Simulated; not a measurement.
# Na2WO4 (Fd-3m): Re_W, q = −2, part 2 of 2

One charge state (−2) of a substitutional impurity in Na2WO4 (Fd-3m), run in a cell of 56 host atoms with 1 W taken out and 1 Re put in.

Plane-wave PAW DFT, PBEsol; relaxation and single points of a defect supercell at fixed charge in a uniform background.

So far: Starting point; Relaxation, PBEsol.

## Step 2: Relaxation, PBEsol (continued)

Level of this step: plane-wave PAW DFT, PBEsol; relaxation of all atoms of a defect supercell at fixed charge in a uniform background.

Relaxation path:

| step | energy less that of the first step (eV) | largest force component (eV/Å) |
| --- | --- | --- |
| 1 | 0.0000 | 4.0752 |
| 2 | -1.0932 | 0.7348 |
| 3 | -1.2026 | 0.4343 |
| 4 | -1.2514 | 0.1080 |
| 5 | -1.2571 | 0.1313 |
| 6 | -1.1369 | 2.0492 |
| 7 | -1.2643 | 0.2378 |
| 8 | -1.2710 | 0.3141 |
| 9 | -1.2792 | 0.1939 |
| 10 | -1.2844 | 0.0773 |
| 11 | -1.2881 | 0.1358 |
| 12 | -1.2894 | 0.0189 |
| 13 | -1.2894 | 0.0189 |

Relaxation step 6 was tried and not accepted.

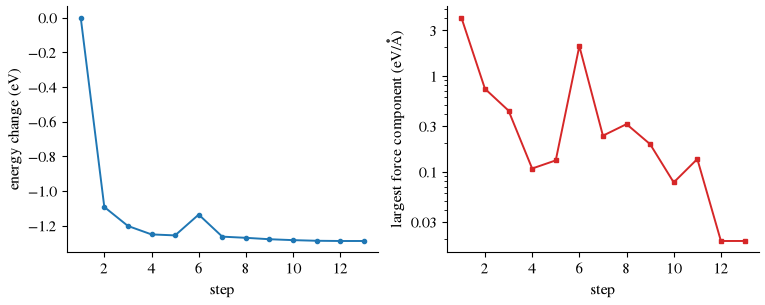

Energy and largest force along the relaxation.

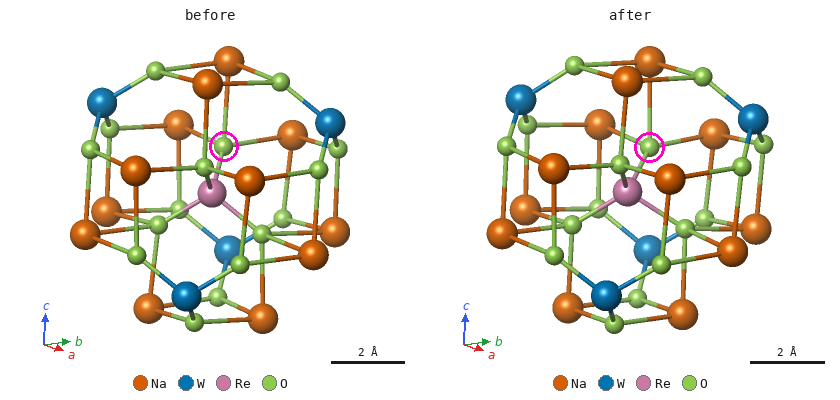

Before and after: the atoms that start within 5 Å of the centre. O42, which moves most, is ringed if it is among them.

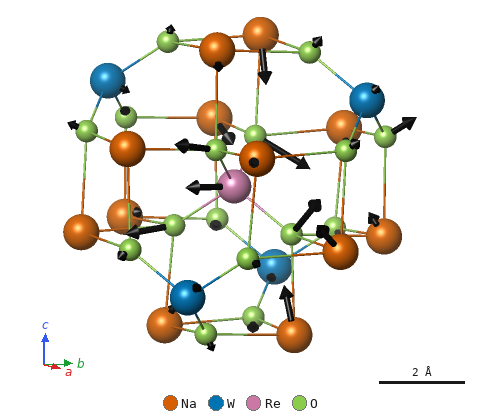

Displacements in the relaxation from the typed sites near the centre, exaggerated, the mean shift taken out; the longest in the cell stands for 0.19 Å.

The atoms that moved most (Å, from the sites as typed, ahead of the random displacement, the mean shift of all atoms taken out):

| atom | dx | dy | dz | length |
| --- | --- | --- | --- | --- |
| O42 | 0.094 | 0.143 | -0.093 | 0.194 |
| O52 | -0.096 | 0.142 | 0.091 | 0.194 |
| O53 | -0.022 | -0.148 | -0.025 | 0.152 |
| O47 | 0.023 | -0.148 | 0.023 | 0.151 |
| Re24 | 0.000 | -0.144 | 0.000 | 0.144 |
| Na8 | -0.123 | -0.007 | 0.052 | 0.134 |
| Na6 | 0.053 | -0.007 | -0.121 | 0.133 |
| Na14 | 0.122 | -0.006 | -0.052 | 0.133 |

The largest force component ends at 0.0189 eV/Å, within the tolerance of 0.02 eV/Å. The energy fell by 1.29 eV, counted from the randomly displaced start.

Neighbours of Re24 at the end:

| atom | distance (Å) |
| --- | --- |
| O47 | 1.817 |
| O53 | 1.817 |
| O42 | 1.870 |
| O52 | 1.871 |
| Na5 | 3.655 |
| Na15 | 3.656 |
| O25 | 3.665 |
| O35 | 3.666 |
| Na8 | 3.695 |
| Na6 | 3.695 |
| Na14 | 3.696 |
| Na16 | 3.696 |
| Na1 | 3.697 |
| Na3 | 3.697 |
| Na11 | 3.698 |
| Na9 | 3.698 |

## Step 3: Single point on the relaxed structure

This run also reports how far each state near the gap is spread, and the spin density at the nuclei.

Input file qm2_M1.point/input.yaml:

```yaml
crystal:
  checkpoint: "../qm2_M1.relax.run"
  host: checkpoint
total_charge: -2
basis:
  ecutwfc: 420
  xc_grid: 2
hamiltonian:
  xc: pbesol
kpoints:
  mp_grid: { grid: [1, 1, 1] }
magnetization:
  spin_polarized: true
  initial_magnetization: 1
  spin_locking: { lock_magnetization: hard }
scf:
  occupations: { method: fermi_dirac, width: 0.01 }
  max_iter: 60
output:
  forces: true
  eigenvalues: true
  charged_corrections:
    epsilon: 2.87
    static_epsilon: 6.09
    defect_position: [0.5, 0.5, 0.5]
  eigenstates: { localisation: true }
  populations: true
  efg: {}
checkpoint:
  read: "../qm2_M1.relax.run"
  write: "../qm2_M1.point.run"
  compress: false
  write_wavefunctions: false
  write_every: 100000
```

Command:

```
$ dft run input.yaml --threads 4 --pin off --max-ram 6594MiB --backend cpu --events-out ev --progress --plain --runs-dir out
```

Numbers of over 12 decimals in the logs are rounded to 6 here.

Log:

```text
[...]
crystal.checkpoint: the structure is that of <dir>, a `relax` run, at its step 13: its result, under pbesol at a charge of -2 e; 56 atoms read, 1 with a starting moment; crystal.structure_sha256 for this input is
W, Re: output.efg is read without spin–orbit coupling, which moves field gradients at and beside such atoms by some per cent and up to a factor of two; PAW files take it under magnetization.noncollinear and magnetization.spin_orbit
[...]
Crystal: 56 atoms, lattice volume = 755.835 Å³
Basis set: ecut = 420 eV, 14771 PW (Γ), exchange–correlation on 128×128×128 points (8 copies of the dense FFT grid, shifted against one another)
Bands: 282, of which v1, the nominal top of the filled ones, is band 226 counted from 1 (225 counted from 0)
Symmetry: 1 space group operations
[...]
k-points: 1
[...]
Starting moments: Σ|m| = 1 μB on 1 of 56 sites; this step starts from the density that it was given
[...]
SCF iter   2: F=-124112.273208 eV  HF=-124112.273208 eV  |F-HF|=1.44e-9  |Δ(HF+E_count)|=   5.05e-9  Δρ=4.02e-7 (↑4.02e-7 ↓2.24e-7)  dr2=3.52e-9  dr2_m=2.69e-10  M=1.000 μB ∫|m|=2.215 μB  ethr=1.17e-11  ⟨swp⟩=3.0  Hψ=1146  notcnv=0
SCF 1 converged in 2 iterations: F = -124112.273208 eV  dr2 = 3.52e-9
[...]
SCF converged after 2 iterations
Magnetization: 1.0000 μB (226.0000 up, 225.0000 down)
Absolute magnetization: 2.2266 μB (∫|ρ↑−ρ↓|, with the PAW one-centre terms)
[...]
Per-site moments (μB) at R_I (Å): [(-0.000535268, 0.960591), (-0.00328944, 0.977968), (-0.000569302, 0.960126), [... 53 left out ...]
Free energy (F): -124112.273208 eV
[...]
Internal energy: -124112.273208 eV  (E = F + TS)
E sigma→0 (E₀):  -124112.273208 eV
Entropy (-TS):   -0.000000 eV (-0.000 meV/atom)
Fermi energy:    9.240078 (↑ 9.150091, ↓ 9.293481) eV
[...]
--- Forces (eV/Å), atoms counted from 1 ---
  atom   1  Na    -0.00232043    -0.00175023    -0.00074609
  atom   2  Na     0.00105280    -0.00043920    -0.00157254
  [... 3 atoms left out ...]
  atom   6  Na    -0.00162094     0.00253398    -0.00111119
  [... 1 atom left out ...]
  atom   8  Na     0.00059280     0.00231107     0.00015499
  [... 2 atoms left out ...]
  atom  11  Na     0.00306332    -0.00119491     0.00038939
  [... 2 atoms left out ...]
  atom  14  Na     0.00020263     0.00100900     0.00096946
  [... 1 atom left out ...]
  atom  16  Na     0.00170335     0.00170205    -0.00051026
  [... 7 atoms left out ...]
  atom  24  Re    -0.00422113     0.01143885    -0.00849762
  [... 17 atoms left out ...]
  atom  42  O      0.00023012     0.00877435     0.00329844
  [... 4 atoms left out ...]
  atom  47  O      0.00516161    -0.01894146     0.00911039
  [... 4 atoms left out ...]
  atom  52  O      0.00117054     0.00837681     0.00123666
  atom  53  O     -0.00186530    -0.01445682    -0.00041635
  [... 3 atoms left out ...]
  max |Σ_I F_I| component: 5.09e-5 eV/Å
--- PAW observables at the nuclei: V_zz in 10²¹ V/m², potentials from the cell's mean, atoms counted from 1 ---
  [... 10 lines on atoms farther from the defect left out ...]
  atom   6  Na V_zz =    +0.979125   η = 0.2261   by run symmetry: allowed
            electrostatic potential = -979.677463 V   contact ρ = 5876.193007 e/Å³   contact ρ_s (e/Å³): all electrons -0.101702, valence -0.098567
  [... 2 lines on atoms farther from the defect left out ...]
  atom   8  Na V_zz =    +0.977471   η = 0.2210   by run symmetry: allowed
[...]
atom  11  Na V_zz =    +0.936694   η = 0.4711   by run symmetry: allowed
[...]
atom  14  Na V_zz =    +0.978401   η = 0.2198   by run symmetry: allowed
[...]
atom  16  Na V_zz =    +0.982657   η = 0.2357   by run symmetry: allowed
[...]
atom  24  Re V_zz =    +2.467396   η = 0.3398   by run symmetry: allowed
[...]
atom  42  O  V_zz =    +7.320319   η = 0.5669   by run symmetry: allowed
[...]
atom  47  O  V_zz =    +4.391124   η = 0.6387   by run symmetry: allowed
[...]
atom  52  O  V_zz =    +7.335577   η = 0.5622   by run symmetry: allowed
[...]
atom  53  O  V_zz =    +4.404875   η = 0.6385   by run symmetry: allowed
[...]
--- Charged-cell corrections in eV (Makov–Payne, q = -2.000 e, ε = 2.870 of the electrons, 6.090 with the ions) ---
[...]
E_corr1          = +3.125568  (monopole, q²α_M/2εL)
  F Makov-Payne    = n/a  (the rows are of the electrons' constant alone; dft place-levels tells what screens the charge)
[...]
--- Band table (eV) ---
[...]
--- Löwdin populations: 56 sites ---
  site symbol       q [e]    m [muB]
     0     Na      8.2949    -0.0140
     1     Na      8.3025    -0.0245
  [... 3 atoms left out ...]
     5     Na      8.2963    -0.0155
  [... 1 atom left out ...]
     7     Na      8.2962    -0.0155
  [... 2 atoms left out ...]
    10     Na      8.2951    -0.0142
  [... 2 atoms left out ...]
    13     Na      8.2962    -0.0155
  [... 1 atom left out ...]
    15     Na      8.2962    -0.0154
  [... 7 atoms left out ...]
    23     Re     13.5292     1.0645
  [... 17 atoms left out ...]
    41      O      6.8653     0.1358
  [... 4 atoms left out ...]
    46      O      6.8273     0.0885
  [... 4 atoms left out ...]
    51      O      6.8656     0.1360
    52      O      6.8275     0.0888
  [... 3 atoms left out ...]
  spilling = 0.004804 (of n_electrons = 451.000000)
```

Run time: 13 s. Hardware: 4 threads of Arm Neoverse V2, shared host; peak memory 1.4 GiB.

From eigenstates.tsv, first k-point; energies on the run's zero. The participation number counts the atoms that a state is spread over, of 56; bands count from 0.

| spin | band | energy (eV) | occupation | participation | largest share on | share |
| --- | --- | --- | --- | --- | --- | --- |
| down | 219 | 4.469 | 1.00 | 12.9 | O42 | 0.13 |
| down | 220 | 4.560 | 1.00 | 7.3 | O47 | 0.25 |
| down | 221 | 4.921 | 1.00 | 5.2 | O42 | 0.29 |
| down | 222 | 5.141 | 1.00 | 4.3 | O52 | 0.32 |
| down | 223 | 5.629 | 1.00 | 2.6 | O52 | 0.44 |
| down | 224 | 9.130 | 1.00 | 36.4 | Re24 | 0.10 |
| down | 225 | 9.462 | 0.00 | 12.5 | W22 | 0.23 |
| down | 226 | 9.467 | 0.00 | 11.7 | W23 | 0.18 |
| down | 227 | 9.487 | 0.00 | 9.0 | W19 | 0.22 |
| down | 228 | 9.494 | 0.00 | 10.5 | W22 | 0.19 |
| down | 229 | 9.505 | 0.00 | 10.4 | W20 | 0.19 |
| up | 220 | 4.423 | 1.00 | 9.4 | O47 | 0.21 |
| up | 221 | 4.765 | 1.00 | 5.7 | O42 | 0.27 |
| up | 222 | 4.910 | 1.00 | 4.6 | O52 | 0.30 |
| up | 223 | 5.393 | 1.00 | 2.7 | O52 | 0.43 |
| up | 224 | 8.785 | 1.00 | 4.6 | Re24 | 0.42 |
| up | 225 | 8.950 | 1.00 | 3.3 | Re24 | 0.51 |
| up | 226 | 9.350 | 0.00 | 40.3 | Re24 | 0.09 |
| up | 227 | 9.473 | 0.00 | 12.9 | W22 | 0.22 |
| up | 228 | 9.477 | 0.00 | 11.5 | W23 | 0.18 |
| up | 229 | 9.491 | 0.00 | 10.3 | W22 | 0.18 |
| up | 230 | 9.499 | 0.00 | 9.1 | W17 | 0.21 |

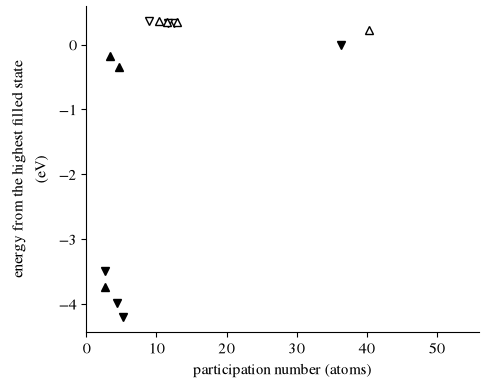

States next to the filling edge at the first k-point: energy against spread. Filled marks are occupied, open marks empty; triangles up and down are the spins.

Under PBEsol at the zone centre alone, the highest filled state is spin down, spread over 36 of 56 atoms, and the lowest empty one, 0.22 eV above it, is spin up, spread over 40 of 56 atoms.

Löwdin populations of the atoms near the centre, and their excess over far atoms of the same element, which can also hold differences between inequivalent host sites (the log counts sites from 0):

| atom | distance from the centre (Å) | electrons | excess |
| --- | --- | --- | --- |
| Re24 | 0.14 | 13.529 | - |
| O52 | 1.77 | 6.866 | 0.118 |
| O42 | 1.78 | 6.865 | 0.118 |
| O47 | 1.90 | 6.827 | 0.080 |
| O53 | 1.91 | 6.828 | 0.080 |
| Na8 | 3.64 | 8.296 | -0.003 |
| Na16 | 3.65 | 8.296 | -0.003 |
| Na6 | 3.65 | 8.296 | -0.003 |

The largest moments in the atoms' spheres: Re24 0.54, O52 0.11, O42 0.11, O53 0.07, O47 0.07, W23 0.00 μB.

From the caveats of place-levels on the PBEsol run of this state at the zone centre alone, each cut to its opening words:

- charge −2 (1 μB): how wide its charge is, is not read beside other atoms or cores, and a band state would take no correction
- charge −2 (1 μB): its only k-point is the zone centre, where a defect's energies can be off by tenths of an eV or more
- charge −2 (1 μB): its alignment with the host at atomic sites is doubtful: the mean over the far sites moves by -0.1063 eV from their farther parts to their nearer, more than [...]
- charge −2 (1 μB): its displacements don't fall off away from the defect: farther atoms stand 0.04 Å off the host's places
- charge −2 (1 μB): flagged: stability check not made

## Step 4: Results

| Item | Value |
| --- | --- |
| charge | −2 |
| total moment | 1.00 μB, locked in the input |
| energy gained in the first finished relaxation of this state as set up | 1.29 eV, from the randomly displaced start |
| largest displacement from the ideal sites | 0.19 Å |
| neighbours of Re24 | O 1.82, O 1.82, O 1.87, O 1.87, Na 3.66, Na 3.66, O 3.66, O 3.67, Na 3.70, Na 3.70, Na 3.70, Na 3.70, Na 3.70, Na 3.70 Å |
| move of Re24 off its site | 0.14 Å |
| highest filled state at the first k-point | spin down, spread over 36 of 56 atoms |
| lowest empty state at the first k-point | 0.22 eV above it, spin up, spread over 40 of 56 atoms |
| largest moment in an atom's sphere | 0.54 μB on Re24 |

**Reading.** At charge −2 the cell relaxes by 1.29 eV from its start (a figure that depends in part on that start) in its first finished relaxation; after the last one (PBEsol) atoms stand up to 0.19 Å from the ideal sites; at the first k-point the highest filled state is spread over 36 of 56 atoms and the lowest empty one lies 0.22 eV above it. place-levels (PBEsol) holds charge −2 at 3 μB (lowest) and 1 μB (0.01 eV over the lowest), and puts (−1/−2) at 5.94 eV above the valence top, with a gap of 4.98 eV. The energy fell by 1.289 eV from the randomly displaced start; against the sites as typed, O42 ends farthest off, by 0.19 Å, once the mean shift is taken out. Limits: sampling at the zone centre alone can move energies of charged and open-shell states by tenths of an eV or more in cells of this size; PBEsol makes the gap too small and tends to spread out bound carriers; spin–orbit coupling, which can matter with heavy atoms, is left out.

[Logs are printed without paths, hosts, clocks, repeated set-up lines and the standing remarks that a program may print on its own settings, such as how far it seeks lower states.]

[Hosts, paths, dates, database ids (printed as entryN), source tags and the programs' standing remarks are cut or masked in the printed files.]

[A defect's name tells the site on which it was built; relaxed atoms can leave that site.]

[For some hosts the program warned that the k-mesh of the response run may be too coarse for force constants and the static dielectric constant; such warnings are not shown here.]
